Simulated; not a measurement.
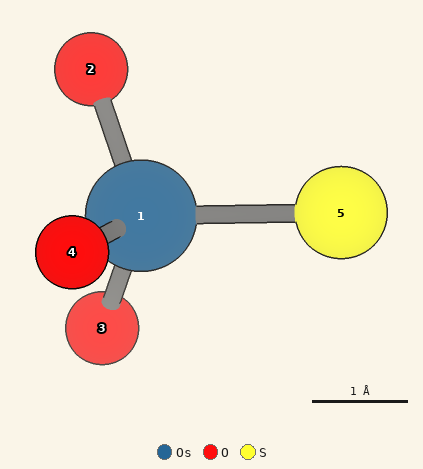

*The input geometry (ball-and-stick view, seen at a tilt; atoms are numbered from 1 in the order of the input). Sticks mark near contacts.*

Bond lengths as drawn: Os–S 2.12 Å and O–Os 1.71 Å.

Run report: OsSO3 (charge +1), single-point calculation

OsSO3, charge +1, multiplicity 2, computed with UKS PBE0-D4/def2-SVP.

The geometry comes from this level: r2SCAN-D4/def2-SVP.

Input:
```yaml
crystal:
  periodic: [false, false, false]
  atoms:
    - {symbol: Os, position_ang: [0.042017, 0.072289, 0.030105]}
    - {symbol: O, position_ang: [0.046933, 0.042148, 1.741406]}
    - {symbol: O, position_ang: [1.649547, 0.069784, -0.557390]}
    - {symbol: O, position_ang: [-0.779139, 1.467304, -0.525778]}
    - {symbol: S, position_ang: [-0.959359, -1.651525, -0.688343]}
basis:
  gaussian: {orbitals: def2-SVP}
total_charge: 1
magnetization: {spin_polarized: true, initial_magnetization: 1}
hamiltonian: {xc: pbe0, dispersion: d4}
output: {orbitals: {seedname: orbitals}}
```

Command:
```bash
dft run in.yaml --threads 4 --pin off --events-out ev --progress --plain --max-ram 3916MiB
```

Output:
```
Functional definition: PBE0
  name "PBE0"
  cite "Adamo & Barone, J. Chem. Phys. 110, 6158 (1999) doi:10.1063/1.478522"
  cite "Perdew, Burke & Ernzerhof, Phys. Rev. Lett. 77, 3865 (1996) doi:10.1103/PhysRevLett.77.3865"
  parent pbe
  parameter a = 0.25
  parameter kappa = 0.804
  parameter beta = 0.06672455060314922
  exchange = (1 - a)*pbe_x(kappa = kappa, mu = beta*pi^2/3) + a*exact_x
  correlation = pbe_c(beta = beta)
852 factors; integrals over basis functions are off by at most 1.3e-3 eV
mean field evaluation 1: about -19381.9241 eV, gradient 8.7e1 eV
mean field evaluation 2: about -19037.0293 eV, gradient 2.7e2 eV
mean field evaluation 4: about -19395.7168 eV, gradient 7.1e1 eV
mean field evaluation 8: about -19414.1536 eV, gradient 2.7e0 eV
mean field evaluation 16: about -19414.3917 eV, gradient 8.9e-2 eV
mean field evaluation 32: about -19414.3939 eV, gradient 2.2e-2 eV
mean field evaluation 64: about -19414.3827 eV, gradient 3.0e-1 eV
mean field evaluation 96: about -19414.3829 eV, gradient 3.1e-1 eV
mean field -19414.39445417 eV, -713.4658366415 hartree, gradient 3.7e-6 eV, S^2 0.806526; 12 other end points of the search recorded, 0 dependent functions left out
reference -19414.39448631 eV, -713.4658378226 hartree; 28, 27 occupied and 64, 65 virtual orbitals, 852 factors
Total energy: -19414.51921484 eV, -713.4704215115 hartree
```

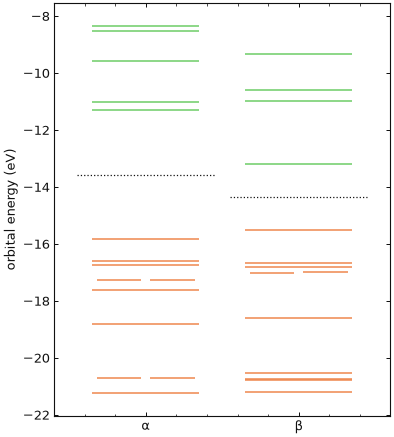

*Orbital energies near the frontier for α and β spins; the dotted line parts filled from empty levels, and levels within 0.02 eV of each other stand side by side.*

α: highest filled −15.84 eV, lowest empty −11.30 eV, 4.54 eV apart; β: highest filled −15.49 eV, lowest empty −13.18 eV, 2.31 eV apart.

Key numbers:

```tsv
quantity	value
outcome	converged
total energy	−19414.5192 eV
mean-field energy	−19414.3945 eV
dispersion energy	−0.1247 eV
⟨S²⟩	0.807
SCF solution under orbital rotations	stable
HOMO (either spin)	−15.49 eV
LUMO (either spin)	−13.18 eV
hardware	4 threads of Intel Xeon @ 2.50GHz, 31 GiB of memory available, shared host
wall time	12 s (CPU time 44 s)
peak memory	0.31 GiB
```
